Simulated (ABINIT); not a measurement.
# A GW chain in ABINIT: CuCl (Nantokite), part 2 of 3

Wanted: ground state, empty states, screening and self-energy for CuCl (Nantokite).

ABINIT 10.8.3; PBE and many-body steps on it, plane waves. Known limits of the many-body steps: not at the basis limit; d shell near the gap, gap tends to lie low; coarse k mesh.

So far. Step 2 (Ground state): The gap is direct, at Γ.

The database entry behind the starting cell differs from later determinations by our own check (0.1 to 0.3 % short, probably kX units), so it need not match the best structure at ambient conditions.

In doubt: a PseudoDojo file used here is known to give poor structures and forces, which bears on pressures, cells, forces and phonons.

### 3. Bands along the symmetry lines

Level of this step: DFT, PBE, plane waves, norm-conserving pseudopotentials (ABINIT).

The cheap functional maps the bands first; the places of the edges decide which points the dearer methods must see.

Contents of run.abi:

```
acell 3*1.0 Angstrom
rprim 
  -0.000000000000 2.702850000000 2.702850000000
  2.702850000000 -0.000000000000 2.702850000000
  2.702850000000 2.702850000000 -0.000000000000
ntypat 2
znucl 29 17
natom 2
typat 1 2
xred 
  0.000000000000 0.000000000000 0.000000000000
  0.250000000000 0.250000000000 0.250000000000
pp_dirpath "pseudos"
pseudos "Cu.upf, Cl.upf"
ecut 42
iscf -2
irdden 1
kptopt 0
nkpt 50
kpt 
  0.00000000 0.00000000 0.00000000
  -0.06250000 -0.06250000 0.00000000
  -0.12500000 -0.12500000 0.00000000
  -0.18750000 -0.18750000 0.00000000
  -0.25000000 -0.25000000 0.00000000
  -0.31250000 -0.31250000 0.00000000
  -0.37500000 -0.37500000 0.00000000
  -0.43750000 -0.43750000 0.00000000
  -0.50000000 -0.50000000 0.00000000
  -0.48437500 -0.48437500 0.03125000
  -0.46875000 -0.46875000 0.06250000
  -0.45312500 -0.45312500 0.09375000
  -0.43750000 -0.43750000 0.12500000
  -0.42187500 -0.42187500 0.15625000
  -0.40625000 -0.40625000 0.18750000
  -0.39062500 -0.39062500 0.21875000
  -0.37500000 -0.37500000 0.25000000
  -0.37500000 0.00000000 0.37500000
  -0.32812500 0.00000000 0.32812500
  -0.28125000 0.00000000 0.28125000
  -0.23437500 0.00000000 0.23437500
  -0.18750000 0.00000000 0.18750000
  -0.14062500 0.00000000 0.14062500
  -0.09375000 0.00000000 0.09375000
  -0.04687500 0.00000000 0.04687500
  0.00000000 0.00000000 0.00000000
  0.00000000 0.00000000 0.06250000
  0.00000000 0.00000000 0.12500000
  0.00000000 0.00000000 0.18750000
  0.00000000 0.00000000 0.25000000
  0.00000000 0.00000000 0.31250000
  0.00000000 0.00000000 0.37500000
  0.00000000 0.00000000 0.43750000
  -0.00000000 -0.00000000 0.50000000
  -0.06250000 -0.03125000 0.46875000
  -0.12500000 -0.06250000 0.43750000
  -0.18750000 -0.09375000 0.40625000
  -0.25000000 -0.12500000 0.37500000
  -0.31250000 -0.15625000 0.34375000
  -0.37500000 -0.18750000 0.31250000
  -0.43750000 -0.21875000 0.28125000
  -0.50000000 -0.25000000 0.25000000
  -0.50000000 -0.28125000 0.21875000
  -0.50000000 -0.31250000 0.18750000
  -0.50000000 -0.34375000 0.15625000
  -0.50000000 -0.37500000 0.12500000
  -0.50000000 -0.40625000 0.09375000
  -0.50000000 -0.43750000 0.06250000
  -0.50000000 -0.46875000 0.03125000
  -0.50000000 -0.50000000 0.00000000
istwfk *1
nband 20
nbdbuf 2
tolwfr 1e-08
nstep 40
prtwf 0
prtvol 0
indata_prefix "in"
outdata_prefix "out"
tmpdata_prefix "tmp"
```

Command:

```console
> OMP_NUM_THREADS=1 mpirun -n 4 abinit run.abi > log
```

Numbers of over 12 decimals in the logs are rounded to 6 here.

Output:

```text
.Version 10.8.3 of ABINIT. v10.8.2 released Aug 2026.

 Symmetries : space group F-4 3 m (#216); Bravais cF (face-center cubic)
[... echo of the input left out ...]
== DATASET  1 ==================================================================
-   mpi_nproc: 4, omp_nthreads: 1 (-1 if OMP is not activated)

--- !DatasetInfo
iteration_state: {dtset: 1, }
dimensions: {natom: 2, nkpt: 50, mband: 20, nsppol: 1, nspinor: 1, nspden: 1, mpw: 3490, }
cutoff_energies: {ecut:  42.0, pawecutdg:  -1.0, }
electrons: {nelect:   2.60000000E+01, charge:   0.00000000E+00, occopt:   1.00000000E+00, tsmear:   1.00000000E-02, }

 Real(R)+Recip(G) space primitive vectors, cartesian coordinates (Bohr,Bohr^-1):
 R(1)=  0.0000000  5.1076463  5.1076463  G(1)= -0.0978924  0.0978924  0.0978924
 R(2)=  5.1076463  0.0000000  5.1076463  G(2)=  0.0978924 -0.0978924  0.0978924
 R(3)=  5.1076463  5.1076463  0.0000000  G(3)=  0.0978924  0.0978924 -0.0978924
 Unit cell volume ucvol=  2.6649707E+02 bohr^3
 Angles (23,13,12)=  6.00000000E+01  6.00000000E+01  6.00000000E+01 degrees

 getcut: wavevector=  0.0000  0.0000  0.0000  ngfft=  45  45  45
         ecut(hartree)=     42.000   => boxcut(ratio)=   2.08798

--- Pseudopotential description ------------------------------------------------
- Cu Generated using ONCVPSP code by D. R. Hamann
- 29.00000  19.00000  171031                  znucl, zion, pspdat
12 -101130 2 -1 1492                          pspcod,pspxc,lmax,lloc,mmax
     nproj     2     2     2
  pspatm : epsatm=   21.66068635
         --- l  ekb(1:nproj) -->
             0    5.018228   -0.401224
             1   -3.482181   -0.761012
             2   -6.875193   -2.519588
 pspatm: atomic psp has been read  and splines computed

- Cl Generated using ONCVPSP code by D. R. Hamann
- 17.00000   7.00000  171031                  znucl, zion, pspdat
12 -101130 2 -1 1028                          pspcod,pspxc,lmax,lloc,mmax
     nproj     2     2     2
  pspatm : epsatm=    9.12776517
         --- l  ekb(1:nproj) -->
[...]
pspatm: atomic psp has been read  and splines computed

--------------------------------------------------------------------------------

================================================================================
 prteigrs : about to open file out_EIG
 Non-SCF case, kpt    1 (  0.00000  0.00000  0.00000), residuals and eigenvalues=
  5.62E-09  8.00E-10  3.59E-09  6.11E-09  1.57E-09  1.91E-09  1.91E-09  6.50E-09
  6.03E-09  8.37E-09  2.57E-09  5.18E-09  7.31E-09  5.71E-09  2.72E-09  4.10E-09
  7.85E-09  5.22E-09  7.80E-09  9.33E-09
 -3.9179E+00 -2.3538E+00 -2.3538E+00 -2.3538E+00 -4.6254E-01 -1.7749E-02
 -1.7749E-02 -1.7749E-02  1.0957E-01  1.0957E-01  1.6453E-01  1.6453E-01
  1.6453E-01  1.8413E-01  4.0858E-01  4.0858E-01  4.0858E-01  5.8409E-01
  5.8409E-01  6.3249E-01
 Non-SCF case, kpt    2 ( -0.06250 -0.06250  0.00000), residuals and eigenvalues=
[...]
5.8525E-01  6.4435E-01
 Non-SCF case, kpt    3 ( -0.12500 -0.12500  0.00000), residuals and eigenvalues=
[...]
4.74E-09  7.25E-09  2.94E-07  1.13E-05
[...]
5.8864E-01  6.7718E-01
[...]
Non-SCF case, kpt   49 ( -0.50000 -0.46875  0.03125), residuals and eigenvalues=
[...]
6.2830E-01  6.6041E-01
 Non-SCF case, kpt   50 ( -0.50000 -0.50000  0.00000), residuals and eigenvalues=
[...]
-2.2495E-02 -2.2495E-02  1.0489E-01  1.1354E-01  1.1655E-01  1.2390E-01
  1.2390E-01  2.9018E-01  3.2753E-01  4.8643E-01  5.6732E-01  5.6732E-01
  6.2433E-01  6.6011E-01

--- !ResultsGS
iteration_state: {dtset: 1, }
comment   : Summary of ground state results
lattice_vectors:
- [ -0.0000000,   5.1076463,   5.1076463, ]
- [  5.1076463,  -0.0000000,   5.1076463, ]
- [  5.1076463,   5.1076463,  -0.0000000, ]
lattice_lengths: [   7.22330,    7.22330,    7.22330, ]
lattice_angles: [ 60.000,  60.000,  60.000, ] # degrees, (23, 13, 12)
lattice_volume:   2.6649707E+02
convergence: {deltae:  0.000E+00, res2:  0.000E+00, residm:  9.945E-09, diffor:  0.000E+00, }
etotal    :  -2.06036882E+02
entropy   :   0.00000000E+00
fermie    :   1.64529028E-01
cartesian_stress_tensor: null
pressure_GPa: null
xred      :
- [  0.0000E+00,   0.0000E+00,   0.0000E+00, Cu]
- [  2.5000E-01,   2.5000E-01,   2.5000E-01, Cl]
cartesian_forces: null
force_length_stats: {min: null, max: null, mean: null, }

 Integrated electronic density in atomic spheres:
 ------------------------------------------------
 Atom  Sphere_radius  Integrated_density
[...]
================================================================================

 ----iterations are completed or convergence reached----

 Mean square residual over all n,k,spin=   51.024E-10; max=  99.452E-10
 reduced coordinates (array xred) for    2 atoms
       0.000000000000      0.000000000000      0.000000000000
       0.250000000000      0.250000000000      0.250000000000

 cartesian coordinates (angstrom) at end:
[...]
length scales=  1.889726125908  1.889726125908  1.889726125908 bohr
              =  1.000000000000  1.000000000000  1.000000000000 angstroms
 prteigrs : about to open file out_EIG
 Eigenvalues (hartree) for nkpt=  50  k points:
 kpt#   1, nband= 20, wtk=  1.00000, kpt=  0.0000  0.0000  0.0000 (reduced coord)
[...]
kpt#   2, nband= 20, wtk=  1.00000, kpt= -0.0625 -0.0625  0.0000 (reduced coord)
[...]
kpt#   3, nband= 20, wtk=  1.00000, kpt= -0.1250 -0.1250  0.0000 (reduced coord)
[...]
kpt#  49, nband= 20, wtk=  1.00000, kpt= -0.5000 -0.4687  0.0313 (reduced coord)
[...]
0.55967    0.56778    0.62830    0.66041
 kpt#  50, nband= 20, wtk=  1.00000, kpt= -0.5000 -0.5000  0.0000 (reduced coord)
  -3.91791   -2.35380   -2.35379   -2.35379   -0.44063   -0.07847   -0.02250   -0.02250
   0.10489    0.11354    0.11655    0.12390    0.12390    0.29018    0.32753    0.48643
   0.56732    0.56732    0.62433    0.66011

== END DATASET(S) ==============================================================
================================================================================

 -outvars: echo values of variables after computation  --------
            nband          20
             nkpt          50
          spgroup         216
 [... the other variables as echoed above ...]

 Calculation completed.
```

Elapsed: 16 s, on 4 MPI ranks of Arm Neoverse V2, shared host; peak memory 0.31 GiB; 65 s of CPU time.

This step gave:

| Item | Value |
| --- | --- |
| gap | 0.5333 eV |
| k of the valence top | 0, 0, 0 |
| k of the conduction bottom | 0, 0, 0 |
| least direct gap | 0.5333 eV |

The gap is 0.533 eV, as in the run before at this level.

Electronic bands along the path, in eV, zero at the top of the highest filled band:

| point | band 10 | band 11 | band 12 | band 13 | band 14 | band 15 | band 16 | band 17 |
| --- | --- | --- | --- | --- | --- | --- | --- | --- |
| Γ | -1.50 | 0.00 | 0.00 | 0.00 | 0.53 | 6.64 | 6.64 | 6.64 |
| X | -1.39 | -1.31 | -1.11 | -1.11 | 3.42 | 4.44 | 8.76 | 10.96 |
| U | -1.42 | -1.34 | -1.03 | -0.88 | 4.19 | 5.09 | 8.04 | 9.13 |
| jump to K | -1.42 | -1.34 | -1.03 | -0.88 | 4.19 | 5.09 | 8.04 | 9.13 |
| Γ | -1.50 | 0.00 | 0.00 | 0.00 | 0.53 | 6.64 | 6.64 | 6.64 |
| L | -1.42 | -1.37 | -0.57 | -0.57 | 2.88 | 6.80 | 7.08 | 7.08 |
| W | -1.59 | -1.32 | -1.12 | -0.79 | 5.03 | 5.20 | 7.39 | 7.77 |
| X | -1.39 | -1.31 | -1.11 | -1.11 | 3.42 | 4.44 | 8.76 | 10.96 |

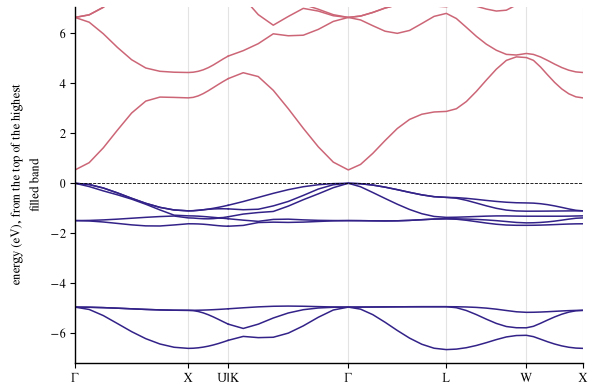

Electronic bands along the path; lines of filled and empty bands in two colours.

### 4. Empty states on the mesh, 4×4×4 mesh, 83 bands

The sums over transitions need many empty states on a uniform mesh; this step solves for them.

Contents of run.abi:

```
acell 3*1.0 Angstrom
rprim 
  -0.000000000000 2.702850000000 2.702850000000
  2.702850000000 -0.000000000000 2.702850000000
  2.702850000000 2.702850000000 -0.000000000000
ntypat 2
znucl 29 17
natom 2
typat 1 2
xred 
  0.000000000000 0.000000000000 0.000000000000
  0.250000000000 0.250000000000 0.250000000000
pp_dirpath "pseudos"
pseudos "Cu.upf, Cl.upf"
ecut 42
ngkpt 4 4 4
nshiftk 1
shiftk 0 0 0
kptopt 1
chksymbreak 0
iscf -2
irdden 1
istwfk *1
nband 83
nbdbuf 6
tolwfr 1e-09
nstep 60
prtvol 0
indata_prefix "in"
outdata_prefix "out"
tmpdata_prefix "tmp"
```

Output:

```text
.Version 10.8.3 of ABINIT. v10.8.2 released Aug 2026.

 Symmetries : space group F-4 3 m (#216); Bravais cF (face-center cubic)
[... echo of the input left out ...]
== DATASET  1 ==================================================================
-   mpi_nproc: 4, omp_nthreads: 1 (-1 if OMP is not activated)

--- !DatasetInfo
iteration_state: {dtset: 1, }
dimensions: {natom: 2, nkpt: 8, mband: 83, nsppol: 1, nspinor: 1, nspden: 1, mpw: 3490, }
cutoff_energies: {ecut:  42.0, pawecutdg:  -1.0, }
electrons: {nelect:   2.60000000E+01, charge:   0.00000000E+00, occopt:   1.00000000E+00, tsmear:   1.00000000E-02, }

 Real(R)+Recip(G) space primitive vectors, cartesian coordinates (Bohr,Bohr^-1):
 R(1)=  0.0000000  5.1076463  5.1076463  G(1)= -0.0978924  0.0978924  0.0978924
 R(2)=  5.1076463  0.0000000  5.1076463  G(2)=  0.0978924 -0.0978924  0.0978924
 R(3)=  5.1076463  5.1076463  0.0000000  G(3)=  0.0978924  0.0978924 -0.0978924
 Unit cell volume ucvol=  2.6649707E+02 bohr^3
 Angles (23,13,12)=  6.00000000E+01  6.00000000E+01  6.00000000E+01 degrees

 getcut: wavevector=  0.0000  0.0000  0.0000  ngfft=  45  45  45
         ecut(hartree)=     42.000   => boxcut(ratio)=   2.08798

--- Pseudopotential description ------------------------------------------------
- Cu Generated using ONCVPSP code by D. R. Hamann
- 29.00000  19.00000  171031                  znucl, zion, pspdat
12 -101130 2 -1 1492                          pspcod,pspxc,lmax,lloc,mmax
     nproj     2     2     2
  pspatm : epsatm=   21.66068635
         --- l  ekb(1:nproj) -->
             0    5.018228   -0.401224
             1   -3.482181   -0.761012
             2   -6.875193   -2.519588
 pspatm: atomic psp has been read  and splines computed

- Cl Generated using ONCVPSP code by D. R. Hamann
- 17.00000   7.00000  171031                  znucl, zion, pspdat
12 -101130 2 -1 1028                          pspcod,pspxc,lmax,lloc,mmax
     nproj     2     2     2
  pspatm : epsatm=    9.12776517
         --- l  ekb(1:nproj) -->
[...]
pspatm: atomic psp has been read  and splines computed

--------------------------------------------------------------------------------

================================================================================
 prteigrs : about to open file out_EIG
 Non-SCF case, kpt    1 (  0.00000  0.00000  0.00000), residuals and eigenvalues=
  4.47E-10  2.42E-10  2.29E-10  3.05E-10  3.85E-10  2.32E-10  5.00E-10  8.96E-10
  1.25E-10  9.22E-10  1.44E-10  2.18E-10  4.96E-10  7.39E-11  1.55E-10  8.48E-11
  1.44E-10  2.62E-10  4.72E-10  5.24E-11  1.08E-10  1.02E-10  1.95E-10  1.29E-10
[...]
-3.9179E+00 -2.3538E+00 -2.3538E+00 -2.3538E+00 -4.6254E-01 -1.7749E-02
 -1.7749E-02 -1.7749E-02  1.0957E-01  1.0957E-01  1.6453E-01  1.6453E-01
  1.6453E-01  1.8413E-01  4.0858E-01  4.0858E-01  4.0858E-01  5.8409E-01
[...]
2.2508E+00  2.5515E+00  2.5515E+00  2.5913E+00  2.6333E+00  2.6333E+00
  2.6333E+00  2.8301E+00  2.8301E+00  2.8301E+00  2.9421E+00  3.0717E+00
  3.0717E+00  3.0719E+00  3.0929E+00  3.0936E+00  3.1336E+00
 prteigrs : prtvol=0 or 1, do not print more k-points.

--- !ResultsGS
iteration_state: {dtset: 1, }
comment   : Summary of ground state results
lattice_vectors:
- [ -0.0000000,   5.1076463,   5.1076463, ]
- [  5.1076463,  -0.0000000,   5.1076463, ]
- [  5.1076463,   5.1076463,  -0.0000000, ]
lattice_lengths: [   7.22330,    7.22330,    7.22330, ]
lattice_angles: [ 60.000,  60.000,  60.000, ] # degrees, (23, 13, 12)
lattice_volume:   2.6649707E+02
convergence: {deltae:  0.000E+00, res2:  0.000E+00, residm:  9.867E-10, diffor:  0.000E+00, }
etotal    :  -2.06036882E+02
entropy   :   0.00000000E+00
fermie    :   1.64529028E-01
cartesian_stress_tensor: null
pressure_GPa: null
xred      :
- [  0.0000E+00,   0.0000E+00,   0.0000E+00, Cu]
- [  2.5000E-01,   2.5000E-01,   2.5000E-01, Cl]
cartesian_forces: null
force_length_stats: {min: null, max: null, mean: null, }

 Integrated electronic density in atomic spheres:
 ------------------------------------------------
 Atom  Sphere_radius  Integrated_density
[...]
================================================================================

 ----iterations are completed or convergence reached----

 Mean square residual over all n,k,spin=   33.836E-11; max=  98.670E-11
 reduced coordinates (array xred) for    2 atoms
[...]
0.250000000000      0.250000000000      0.250000000000

 cartesian coordinates (angstrom) at end:
    1      0.000000     0.000000     0.000000
    2      1.351425     1.351425     1.351425
 length scales=  1.889726125908  1.889726125908  1.889726125908 bohr
              =  1.000000000000  1.000000000000  1.000000000000 angstroms
 prteigrs : about to open file out_EIG
 Eigenvalues (hartree) for nkpt=   8  k points:
 kpt#   1, nband= 83, wtk=  0.01563, kpt=  0.0000  0.0000  0.0000 (reduced coord)
[...]
2.25085    2.25085    2.25085    2.55154    2.55154    2.59128    2.63330    2.63330
   2.63330    2.83014    2.83014    2.83014    2.94212    3.07173    3.07174    3.07185
   3.09292    3.09363    3.13357
 prteigrs : prtvol=0 or 1, do not print more k-points.

== END DATASET(S) ==============================================================
================================================================================

 -outvars: echo values of variables after computation  --------
            nband          83
             nkpt           8
          spgroup         216
 [... the other variables as echoed above ...]

 Calculation completed.
```

Elapsed: 15 s, on 4 MPI ranks; peak memory 0.3 GiB.

Numbers from this step:

```yaml
gap: 0.5333 eV
k_of_the_valence_top: 0, 0, 0
k_of_the_conduction_bottom: 0, 0, 0
least_direct_gap: 0.5333 eV
k_points_computed: 8
lowest_point_of_the_top_converged_band_above_the_valence_top: 70.7224 eV
```

On this mesh the gap is 0.533 eV.

### 5. Screening, 4×4×4 mesh, 77 bands, screening to 136.1 eV

The RPA dielectric matrix is built and inverted for each q.

This step: RPA screening on PBE, plane waves, norm-conserving pseudopotentials.

Edit run.abi of step 4 so:

```diff
@@ -20,10 +20,11 @@
 chksymbreak 0
-iscf -2
-irdden 1
 istwfk *1
-nband 83
-nbdbuf 6
-tolwfr 1e-09
-nstep 60
-prtvol 0
+occopt 1
+irdwfk 1
+optdriver 3
+nband 77
+ecuteps 5
+inclvkb 2
+awtr 1
+symchi 1
 indata_prefix "in"
```

Output:

```text
.Version 10.8.3 of ABINIT. v10.8.2 released Aug 2026.

 Symmetries : space group F-4 3 m (#216); Bravais cF (face-center cubic)
[... echo of the input left out ...]
== DATASET  1 ==================================================================
-   mpi_nproc: 4, omp_nthreads: 1 (-1 if OMP is not activated)

--- !DatasetInfo
iteration_state: {dtset: 1, }
dimensions: {natom: 2, nkpt: 8, mband: 77, nsppol: 1, nspinor: 1, nspden: 1, mpw: 3490, }
cutoff_energies: {ecut:  42.0, pawecutdg:  -1.0, }
electrons: {nelect:   2.60000000E+01, charge:   0.00000000E+00, occopt:   1.00000000E+00, tsmear:   1.00000000E-02, }

 SCREENING: Calculation of the susceptibility and dielectric matrices

 Based on a program developped by R.W. Godby, V. Olevano, G. Onida, and L. Reining.
 Incorporated in ABINIT by V. Olevano, G.-M. Rignanese, and M. Torrent.
.Using double precision arithmetic ; gwpc =  8

[... cell and pseudopotentials left out ...]
--------------------------------------------------------------------------------

 ==== K-mesh for the wavefunctions ====
 Number of points in the irreducible wedge :     8
[... list of points left out ...]
 Together with 24 symmetry operations and time-reversal symmetry
 yields    64 points in the full Brillouin Zone.

 ==== Q-mesh for the screening function ====
 Number of points in the irreducible wedge :     8
[... list of points left out ...]
 Together with 24 symmetry operations and time-reversal symmetry
 yields    64 points in the full Brillouin Zone.

 setmesh: FFT mesh size selected  =    27x   27x   27
          total number of points  =        19683

 vcoul_init : cutoff-mode = AUXILIARY_FUNCTION
 q-points for optical limit:   1
     1)      0.000010    0.000020    0.000030

- screening: taking advantage of time-reversal symmetry
- Maximum band index for partially occupied states nbvw = 13
- Remaining bands to be divided among processors   nbcw = 64
- Number of bands treated by each node ~16

 Number of electrons calculated from density =   26.0000; Expected =   26.0000
 average of density, n =  0.097562
 r_s =    1.3475
 omega_plasma =   30.1298 [eV]

 calculating chi0 at frequencies [eV] :
  1    0.000000E+00    0.000000E+00
  2    0.000000E+00    3.012979E+01

--------------------------------------------------------------------------------
  q-point number  1        q = ( 0.000000, 0.000000, 0.000000) [r.l.u.]
--------------------------------------------------------------------------------
[... chi0 elements left out ...]
 For q-point:  0.000010 0.000020 0.000030
  dielectric constant =  15.0243
  dielectric constant without local fields =  15.4017

  Average fulfillment of the sum rule on Im[epsilon] for q-point    1 :     40.84  [%]
[... wings left out ...]
  q-point number  2        q = ( 0.250000, 0.000000, 0.000000) [r.l.u.]
--------------------------------------------------------------------------------
[... chi0 elements left out ...]
  Average fulfillment of the sum rule on Im[epsilon] for q-point    2 :     49.84  [%]

 [... 6 further q-points ...]
```

Elapsed: 13 s, on 4 MPI ranks; peak memory 0.64 GiB; 51 s of CPU time.

This step gave:

```
ε∞ with local fields, on this mesh, along the program's q direction : 15.02
the same without local fields                                       : 15.40
plasma frequency                                                    : 30.13 eV
plane waves in the screening matrix                                 : 137
```

Local fields lower ε∞ by 2 %. On a Γ-centred mesh this coarse the value itself is usually too large, while a short band sum pulls it down.

(Part 2 of 3 ends here.)

[Paths, hosts, dates, memory and timing lines, banners, echoed tables and standing remarks are left out of the program output.]

[Logs are printed without paths, hosts, clocks, repeated set-up lines and the standing remarks that a program may print on its own settings, such as how far it seeks lower states.]

[Runs of the session that timed out or met a known fault of the program may be left out.]

[Hosts, paths, dates, database ids (printed as entryN), source tags and the programs' standing remarks are cut or masked in the printed files.]

[G0W0 gaps are taken among the corrected bands and points alone; a level outside them can change the order at an edge.]

[Where the unnamed code stands beside ABINIT at settings called matched, ABINIT's density can come from a denser mesh and the files from another edition; pairs whose starting gaps differed by over 0.03 eV were left out, so agreement reads better than it is.]
